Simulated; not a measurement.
## Single-point calculation, with input and output: NbC₆₃ (charge +1) (part 1 of 2)

System: NbC₆₃ (defect cell, 64 atoms in the cell, total charge +1).
Method: DFT PBE, scalar-relativistic, plane waves, PAW, spin-polarised.

The structure derives from an entry of the Crystallography Open Database.

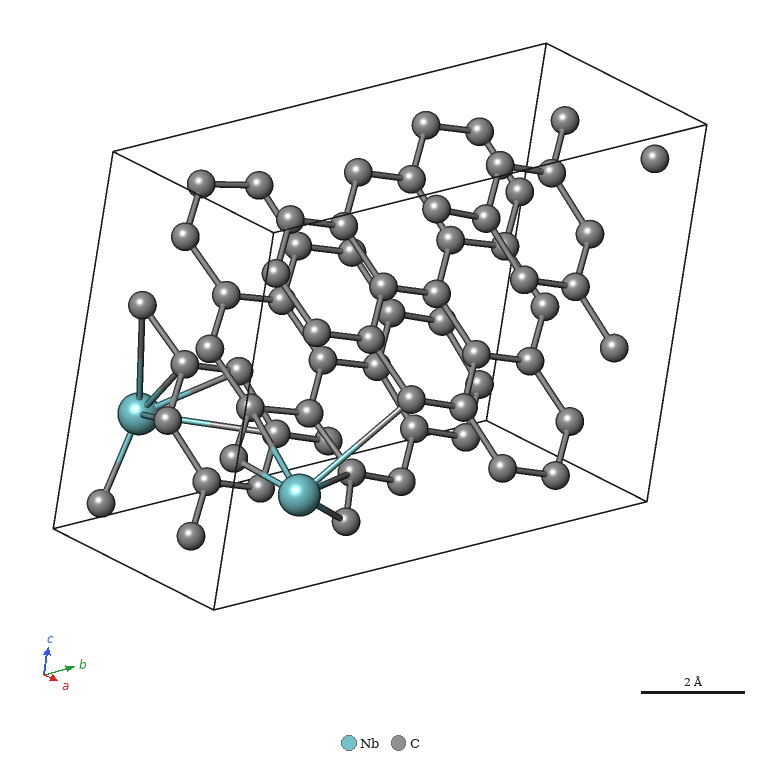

**Figure 1.** The structure (ball-and-stick view of the cell of the calculation, seen slightly off an axis). An atom can appear more than once, as a periodic image.

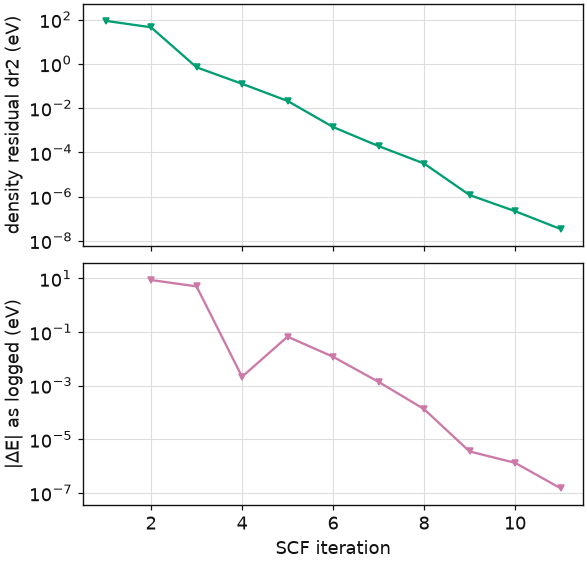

**Figure 2.** Convergence of the self-consistent field: density residual dr2 and size of the energy change against the SCF iteration. The residual falls at every step.

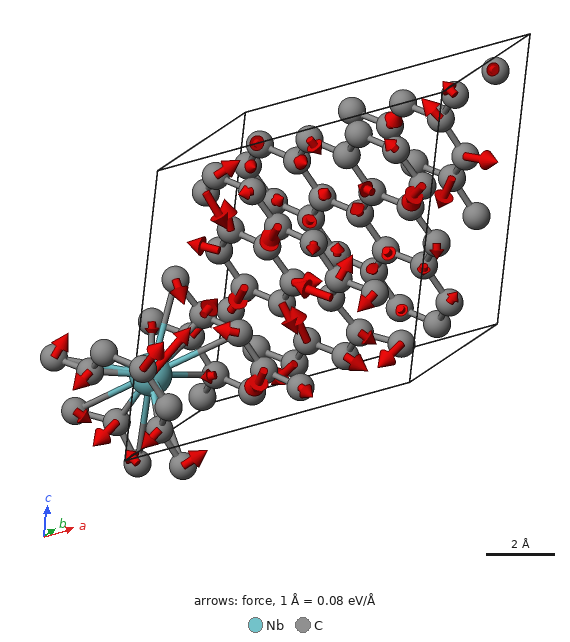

**Figure 3.** Forces on the atoms as red arrows (ball-and-stick view of the cell of the calculation, seen slightly off an axis; bonded neighbours outside the cell are drawn too); the smallest are left out. The largest act on Nb1 (0.15 eV/Å); C15 (0.13 eV/Å); C9, C17, C41, C52 (0.11 eV/Å); C21, C58, C61 (0.11 eV/Å), among others. Atoms are counted from 1 in the order of the input and aren't labelled in the picture. The geometry is not a stationary point of this energy.

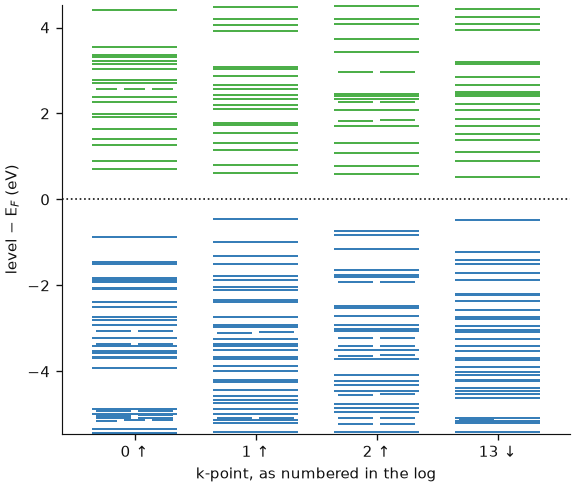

**Figure 4.** Kohn–Sham levels near the Fermi level (dotted) at the few k-points that the log prints; levels within 0.02 eV of each other stand side by side. Among these points the highest filled and lowest empty levels are 0.97 eV apart; the gap on the full mesh, 0.33 eV, has an edge at a point that isn't printed.

The input and output of the run follow.

### The input
```yaml
crystal:
  lattice:
    - [-4.912115, -2.836011, 6.694023]
    - [4.912115, -2.836011, 6.694023]
    - [0.0, 5.672022, 6.694023]
  atoms:
    - { symbol: Nb, position: [1.0120085855, 0.1571699139, 0.2622326599], spin: 0.2 }
    - { symbol: C, position: [0.4154670229, 0.1779224109, 0.1634479461] }
    - { symbol: C, position: [0.6777422705, 0.4137735612, 0.1755917856] }
    - { symbol: C, position: [0.9127985225, 0.6766984514, 0.1624720431] }
    - { symbol: C, position: [0.6554271506, 0.1543518202, 0.4178916531] }
    - { symbol: C, position: [0.9146075835, 0.4304477764, 0.4161120698] }
    - { symbol: C, position: [0.9137842184, 0.1779447111, 0.6651662632] }
    - { symbol: C, position: [0.1663811768, 0.430379481, 0.1642685979] }
    - { symbol: C, position: [0.4191296894, 0.6552456267, 0.1672529122] }
    - { symbol: C, position: [0.6618198454, 0.925100741, 0.161490204] }
    - { symbol: C, position: [0.1706056873, 0.1824683761, 0.420278969] }
    - { symbol: C, position: [0.4179784612, 0.4098150342, 0.4190244011] }
    - { symbol: C, position: [0.6611920483, 0.6748957272, 0.4111472139] }
    - { symbol: C, position: [0.9095026985, 0.9005124804, 0.4164598789] }
    - { symbol: C, position: [0.4137744744, 0.1544956011, 0.6640615789] }
    - { symbol: C, position: [0.6617188696, 0.4257534299, 0.6618598139] }
    - { symbol: C, position: [0.9169873949, 0.6552920812, 0.6694133857] }
    - { symbol: C, position: [0.6622307264, 0.1759686834, 0.9119115976] }
    - { symbol: C, position: [0.9253109101, 0.4137998173, 0.9280141701] }
    - { symbol: C, position: [0.1662195775, 0.9004589845, 0.1597557174] }
    - { symbol: C, position: [0.1686280545, 0.6597203077, 0.4189231535] }
    - { symbol: C, position: [0.4127380053, 0.9252393889, 0.4120919868] }
    - { symbol: C, position: [0.1687629804, 0.4098255739, 0.6682864137] }
    - { symbol: C, position: [0.4105165813, 0.6739769731, 0.6601890449] }
    - { symbol: C, position: [0.6625685386, 0.9016587082, 0.6650298044] }
    - { symbol: C, position: [0.1676158445, 0.1543790819, 0.9057639309] }
    - { symbol: C, position: [0.4121517031, 0.4257351881, 0.9113971481] }
    - { symbol: C, position: [0.6690513631, 0.6566615848, 0.9193362072] }
    - { symbol: C, position: [0.9118152586, 0.9250917506, 0.9114830516] }
    - { symbol: C, position: [0.1624312324, 0.9252383724, 0.6624314817] }
    - { symbol: C, position: [0.1614585305, 0.674871781, 0.9108639595] }
    - { symbol: C, position: [0.4147756739, 0.9016676923, 0.9128478503] }
    - { symbol: C, position: [0.579334569, 0.0924998204, 0.0786507793] }
    - { symbol: C, position: [0.8531163468, 0.3456011515, 0.1033795943], spin: 0.2 }
    - { symbol: C, position: [0.8182100336, 0.0662795338, 0.3439908129], spin: 0.2 }
    - { symbol: C, position: [0.0937438629, 0.0661900739, 0.0684875012], spin: 0.2 }
    - { symbol: C, position: [0.3317185289, 0.3448147795, 0.0798349968] }
    - { symbol: C, position: [0.5875931749, 0.5737763316, 0.0867259351] }
    - { symbol: C, position: [0.8283498802, 0.8417511958, 0.0780284699] }
    - { symbol: C, position: [0.3333519915, 0.0950130167, 0.3315474533] }
    - { symbol: C, position: [0.5849507288, 0.3273278399, 0.337986101] }
    - { symbol: C, position: [0.8294803224, 0.5942071496, 0.329627407] }
    - { symbol: C, position: [0.5757536763, 0.0679191172, 0.5816911047] }
    - { symbol: C, position: [0.8301792491, 0.3448546694, 0.58144353] }
    - { symbol: C, position: [0.828961358, 0.0924948068, 0.829017063] }
    - { symbol: C, position: [0.0799224224, 0.5941626976, 0.0791367138] }
    - { symbol: C, position: [0.3352455354, 0.8172487547, 0.0799110537] }
    - { symbol: C, position: [0.0857252073, 0.3508093437, 0.3354217668] }
    - { symbol: C, position: [0.3352274135, 0.5768373038, 0.3363747114] }
    - { symbol: C, position: [0.5780287329, 0.8412663168, 0.3273090153] }
    - { symbol: C, position: [0.0818847317, 0.0950112252, 0.5830521337] }
    - { symbol: C, position: [0.3331084987, 0.3241650532, 0.5833894492] }
    - { symbol: C, position: [0.5775711457, 0.591298206, 0.5773361975] }
    - { symbol: C, position: [0.8296577712, 0.817290904, 0.5854980446] }
    - { symbol: C, position: [0.3314366253, 0.0679580652, 0.82607831] }
    - { symbol: C, position: [0.5785969802, 0.3418820051, 0.8282841708] }
    - { symbol: C, position: [0.8364461804, 0.5738077069, 0.8378656148] }
    - { symbol: C, position: [0.0803268317, 0.8228580798, 0.3306038841] }
    - { symbol: C, position: [0.0861104932, 0.5768540764, 0.5855370206] }
    - { symbol: C, position: [0.3282883326, 0.8414360439, 0.5779625068] }
    - { symbol: C, position: [0.0877284577, 0.3273455154, 0.8352570689] }
    - { symbol: C, position: [0.3276486268, 0.5912873118, 0.8272444346] }
    - { symbol: C, position: [0.5824743125, 0.8199859311, 0.8327426121] }
    - { symbol: C, position: [0.077631986, 0.8412608894, 0.8277147858] }
magnetization:
  spin_polarized: true
total_charge: 1
basis:
  ecutwfc: 420
  fft_grid_basis: typed
kpoints:
  mp_grid: { grid: [3, 3, 3] }
hamiltonian:
  xc: pbe
  pseudopotentials: { kind: paw }
scf:
  occupations: { method: gaussian, width: 0.05 }
output:
  forces: true
  stress: false
  eigenvalues: true
  bader: true
  write_density: true
  volumetric_format: npy
  populations: true
```

Run as:
```bash
dft run input.yaml --threads 4 --pin off --max-ram 10240MiB --backend cpu --events-out ev --progress --plain --runs-dir out
```

### The program's output
```
Engine: dft, x86_64-unknown-linux-gnu
Pseudopotentials: kind: paw
Pseudopotential: Nb, paw, valence charge 13, recommended cutoff 420 eV (normal), Nb.paw
Pseudopotential: C, paw, valence charge 4, recommended cutoff 420 eV (normal), C.paw
Functional definition: PBE
  parameter kappa = 0.804
  parameter beta = 0.06672455060314922
  exchange = pbe_x(kappa = kappa, mu = beta*pi^2/3)
  correlation = pbe_c(beta = beta)
Crystal: 64 atoms, lattice volume = 559.519 Å³
Basis set: ecut = 420 eV, 10931 PW (Γ), exchange–correlation on 120×120×120 points (8 copies of the dense FFT grid, shifted against one another)
Bands: 197, of which v1, the nominal top of the filled ones, is band 132 counted from 1 (131 counted from 0)
Symmetry: 1 space group operations
Space group: P1 (ITA 1), of the structure as read, at distance tolerance 8.2e-5 Å
Magnetic group: BNS 1.1 (UNI 1), of the structure as read, at distance tolerance 8.2e-5 Å
k-points: 14 of 27 (time reversal used)
Non-local potential: Nb, projectors of the file, l = 0: 3, l = 1: 2, l = 2: 2, l = 3: 1
Non-local potential: C, projectors of the file, l = 0: 2, l = 1: 2, l = 2: 1
PAW form: soft (Blöchl's): semilocal exchange-correlation on the pseudo side does not see the compensation charge
PAW one-centre angular grid: Nb, 590 points (default); XC on 64 Gauss nodes
PAW one-centre angular grid: C, 110 points (default); XC on 64 Gauss nodes
Initial density: superposition of atomic densities (chi_scale 0.1, normalization cell, long waves kept (reshape's long-wave potential 0.28 eV rms))
Starting moments: Σ|m| = 0.8 μB on 4 of 64 sites
Initial wavefunctions: pseudopotential atomic-orbital guess
Functional: x = pbe(κ = 0.804, μ = 0.2195149727645171), c = pbe(β = 0.06672455060314922)
SCF iter   1: F=—  HF=-20375.830367 eV  |F-HF|=—  |Δ(HF+E_count)|=         —  Δρ=6.69e-2 (↑6.63e-2 ↓6.69e-2)  dr2=8.97e1  dr2_m=4.40e-2  M=0.024 μB ∫|m|=0.083 μB  β_m=0.30  ethr=3.10e-3  ⟨swp⟩=5.6  Hψ=23649  notcnv=0  defer=1226
Mixer restart at iter 1: flushing history
preconditioner: auto → Resta (q_TF=auto, 2.407 Å⁻¹)  ε∞=3.5  [insulator: Δε(μ)=0.069 eV  Ē_g=15.869 eV  σ=0.050 eV  W_gap=0.67  n_scr=142 (ndim 8)  ℏωp=25.1 eV  f_vac=0.000  D(μ)=3.48/eV (n_scr^D=14)  ε∞_Penn≈3.5]
spin=Collinear: Resta preconditioning applied to the charge; magnetization (m = ρ↑ − ρ↓) channel mixes plain (no charge-response kernel on spin).
SCF iter   2: F=—  HF=-20367.251085 eV  |F-HF|=—  |Δ(HF+E_count)|=    8.58e0  Δρ=4.71e-2 (↑4.65e-2 ↓4.71e-2)  dr2=4.57e1  dr2_m=2.23e-2  M=0.005 μB ∫|m|=0.066 μB  β_m=0.65  ethr=3.10e-3  ⟨swp⟩=2.0  Hψ=9923  notcnv=0  defer=1610
SCF iter   3: F=—  HF=-20362.284069 eV  |F-HF|=—  |Δ(HF+E_count)|=    4.97e0  Δρ=5.12e-3 (↑5.09e-3 ↓5.12e-3)  dr2=7.09e-1  dr2_m=8.14e-5  M=-0.000 μB ∫|m|=0.018 μB  β_m=0.70  ethr=3.10e-3  ⟨swp⟩=3.0  Hψ=9514  notcnv=0  defer=1610
SCF iter   4: F=—  HF=-20362.281948 eV  |F-HF|=—  |Δ(HF+E_count)|=   2.12e-3  Δρ=2.54e-3 (↑2.54e-3 ↓2.51e-3)  dr2=1.27e-1  dr2_m=1.47e-5  M=-0.000 μB ∫|m|=0.008 μB  β_m=0.77  ethr=2.69e-4  ⟨swp⟩=2.1  Hψ=9200  notcnv=0  defer=1622
SCF iter   5: F=—  HF=-20362.348266 eV  |F-HF|=—  |Δ(HF+E_count)|=   6.63e-2  Δρ=8.52e-4 (↑8.52e-4 ↓8.45e-4)  dr2=2.13e-2  dr2_m=2.37e-6  M=0.000 μB ∫|m|=0.004 μB  β_m=0.83  ethr=4.82e-5  ⟨swp⟩=2.0  Hψ=8505  notcnv=0  defer=1622
SCF iter   6: F=—  HF=-20362.360089 eV  |F-HF|=—  |Δ(HF+E_count)|=   1.18e-2  Δρ=2.42e-4 (↑2.42e-4 ↓2.42e-4)  dr2=1.41e-3  dr2_m=1.60e-7  M=0.000 μB ∫|m|=0.002 μB  β_m=0.88  ethr=8.06e-6  ⟨swp⟩=2.0  Hψ=8940  notcnv=0  defer=1622
SCF iter   7: F=—  HF=-20362.361459 eV  |F-HF|=—  |Δ(HF+E_count)|=   1.37e-3  Δρ=8.99e-5 (↑8.99e-5 ↓8.93e-5)  dr2=1.93e-4  dr2_m=1.60e-8  M=0.000 μB ∫|m|=0.001 μB  β_m=0.89  ethr=5.35e-7  ⟨swp⟩=2.0  Hψ=9100  notcnv=0  defer=1622
SCF iter   8: F=—  HF=-20362.361591 eV  |F-HF|=—  |Δ(HF+E_count)|=   1.32e-4  Δρ=3.54e-5 (↑3.47e-5 ↓3.54e-5)  dr2=3.15e-5  dr2_m=2.51e-9  M=0.000 μB ∫|m|=0.000 μB  β_m=0.79  ethr=7.32e-8  ⟨swp⟩=2.0  Hψ=9096  notcnv=0  defer=1622
SCF iter   9: F=—  HF=-20362.361588 eV  |F-HF|=—  |Δ(HF+E_count)|=   3.48e-6  Δρ=8.13e-6 (↑8.13e-6 ↓8.02e-6)  dr2=1.18e-6  dr2_m=1.07e-9  M=0.000 μB ∫|m|=0.000 μB  β_m=0.87  ethr=1.19e-8  ⟨swp⟩=2.0  Hψ=8566  notcnv=0  defer=1622
SCF iter  10: F=—  HF=-20362.361589 eV  |F-HF|=—  |Δ(HF+E_count)|=   1.31e-6  Δρ=3.18e-6 (↑3.03e-6 ↓3.18e-6)  dr2=2.20e-7  dr2_m=2.96e-10  M=0.000 μB ∫|m|=0.000 μB  β_m=0.89  ethr=4.46e-10  ⟨swp⟩=2.0  Hψ=9100  notcnv=0  defer=1622
SCF iter  11: F=-20362.361589 eV  HF=-20362.361589 eV  |F-HF|=1.28e-8  |Δ(HF+E_count)|=   1.48e-7  Δρ=1.05e-6 (↑1.04e-6 ↓1.05e-6)  dr2=3.43e-8  dr2_m=7.09e-11  M=0.000 μB ∫|m|=0.000 μB  ethr=3.79e-11  ⟨swp⟩=22.9  Hψ=47997  notcnv=0
SCF 1 converged in 11 iterations: F = -20362.361589 eV  dr2 = 3.43e-8
  greatest PAW one-centre occupation: 0.998 electrons in one spin orbital (limit 2), on the Nb atom at site 0 (counted from 0), in its partial waves of l = 0
WARN: the starting moments were not kept: the SCF closed with an absolute magnetisation of 6.5e-5 μB, where they sum to 0.8 μB in size (4 sites). That is at most 0.1 of that sum. Measured as dr2_m measures the in/out step, that magnetisation stands 1.0e-10 eV from none, at or under the dr2_threshold of 1.0e-7 eV: it is no larger than a step whose dr2_m would equal this threshold. The system may hold no moment; this SCF shows only that its start led to no more than that. To try another start: raise the starting moments (crystal.atoms[].spin, magnetization.per_species, magnetization.initial_magnetization, or on a non-collinear deck that types none of these the spinor_matrix: blocks that start its atoms; where the total moment is fixed, keep their sum and leave initial_magnetization as it is; typed ones take the place of any that the run laid by itself, positive ones on a crystal's lanthanoids without a Hubbard term where scf.initial_density.shell_occupations: [] is typed) or, if the notice of its spin-set hold's release reads "site moments contracting" or "site moments show no strong build", lengthen the hold (scf.mixing.spin_hold: { on: { confirm: 4 } }). Each may lead to a state that holds a moment. A second SCF, from the converged charge density, with the starting moments and any scf.initial_density.shell_occupations laid on it anew, would have followed, and was not run: the deck does not ask for one (magnetization.retry_lost_moments is false, the default). To let it run, set magnetization.retry_lost_moments: true and run the deck again, where that key's refused combinations let it; where memory then withholds it, that run's warning says so.
SCF converged after 11 iterations
Magnetization: 0.0000 μB (132.0000 up, 132.0000 down)
Absolute magnetization: 0.0001 μB (∫|ρ↑−ρ↓|, with the PAW one-centre terms)
Spin contamination: 0.0000 ħ² per cell (⟨S²⟩ above its minimum at these occupations)
Per-site moments (μB) at R_I (Å): [(-7.42049331300723e-7, 0.7952347592106069), (-1.1932751143095778e-7, 0.5828001161710076), (-9.92309557159666e-7, 0.5826781122237054), (-1.5799003130370491e-7, 0.5838509810466198), (-8.146107458487766e-7, 0.5710763324533807), (-1.0990623179720336e-7, 0.5843191957413989), (-1.201649625857919e-7, 0.5828287835873156), (-1.092685677928493e-7, 0.5843451611884798), (-9.768858485737664e-7, 0.5799514930774197), (-1.4178977390116672e-7, 0.5840865851708248), (-8.186181535720872e-8, 0.5880699850742671), (-8.877123065178959e-7, 0.5820527824371863), (-1.4476605850832468e-7, 0.5837496958059756), (-5.344375238061292e-7, 0.5807044602427907), (-9.077482380121428e-7, 0.5770053284005031), (-1.212887130187162e-7, 0.5831980681560588), (-9.785835611736054e-7, 0.5799653460612625), (-1.2752988310654306e-7, 0.5838719961742457), (-9.93633929226954e-7, 0.5826589635760512), (-5.324094526569336e-7, 0.5805951126840024), (-9.200818133854678e-7, 0.5833132740294971), (-1.2478518277376366e-7, 0.5842328959364589), (-8.889376015786787e-7, 0.5820366444573705), (-1.0903990121892906e-7, 0.5842525707848569), (-9.537180293454022e-7, 0.5818835023011653), (-8.146638579123356e-7, 0.571053866387691), (-1.2192424489567875e-7, 0.5831847896459799), (-1.0040185987529674e-6, 0.5839591620071649), (-1.421962802806103e-7, 0.5840502397900743), (-1.25007698678183e-7, 0.5842410826378108), (-1.4575294383355133e-7, 0.5837522906534062), (-9.570117043164977e-7, 0.5818710578311771), (1.0321414556487274e-7, 0.5828001161710076), (9.625701285147635e-7, 0.5826589635760512), (5.053452020484751e-7, 0.5710763324533807), (5.089743129070587e-7, 0.571053866387691), (8.802900915164487e-8, 0.5831847896459799), (1.074251917610675e-6, 0.5839438525292812), (1.2048575006137334e-7, 0.5838509810466198), (7.896438227337533e-8, 0.5849528600039312), (1.0610630030998692e-6, 0.5820527824371863), (1.3651119732122417e-7, 0.5837496958059756), (9.132450767836138e-7, 0.5770113968419686), (8.692506782961554e-8, 0.5831980681560588), (1.0480943172553189e-7, 0.5828287835873156), (1.3620873385932904e-7, 0.5837522906534062), (9.937802349000015e-7, 0.5799514930774197), (8.728488115228528e-8, 0.5886677520711701), (9.641160228072585e-7, 0.5833340556093644), (1.1509825762009789e-7, 0.5840865851708248), (7.907120859900052e-8, 0.5849461318588222), (8.405827313715101e-7, 0.5842992865665163), (8.092945174394988e-8, 0.5844620194406913), (9.911009802620674e-7, 0.5799653460612625), (9.146706639845339e-7, 0.5770053284005031), (8.89622825528147e-8, 0.5838719961742457), (1.0753501959778527e-6, 0.5839484112104053), (6.816353692076508e-7, 0.5894919996812477), (9.642693381265497e-7, 0.5833132740294971), (9.432685359359962e-8, 0.5842525707848569), (1.0596393654263305e-6, 0.5820366444573705), (8.042860001236447e-8, 0.5844475248476096), (9.729335610902373e-7, 0.5818710578311771), (1.1526236756166882e-7, 0.5840502397900743)]
Free energy (F): -20362.361589 eV
Harris-Foulkes:  -20362.361589 eV  (|F-HF|=1.28e-8)
Internal energy: -20362.361589 eV  (E = F + TS)
E sigma→0 (E₀):  -20362.361589 eV
Entropy (-TS):   -0.000000 eV (-0.000 meV/atom)
Fermi energy:    7.569622 eV
--- Per-component energies (eV) ---
  E_band       = -604.751743
  E_kinetic    = 6139.327393
  E_local      = -10674.038935  (includes V_loc(G=0)·N_el)
  E_nonlocal   = 1845.790520
  E_hartree    = 3290.052502
  E_xc         = -3199.962095
  E_vxc        = -3957.944725  (∫ρ·V_xc dr)
  E_paw        = -9333.484852  (= ΣΔE_a)
  E_vpaw       = -537.988947  (= ΣTr[D̂ρ^β])
  E_aug_tail   = 0.000484  (compensation charges beyond the density's cutoff)
  E_ewald      = -8430.046606
  E_smearing   = -0.000000  (= −TS)
  E_closure    = -0.000000  (closes the sum)
  E_deformation_potential = 14.612112  (in the stress; not in F)
  Σ components = -20362.361589   (vs F -20362.361589, Δ=0.00e0)
```

Time and hardware: the run behind this (64 atoms in its input) took 4.7 min (wall time) on 4 threads of Intel Xeon 6975P-C (Granite Rapids), with a peak memory of 3.8 GiB. The host was shared, so the time is rough. The program was a development build.
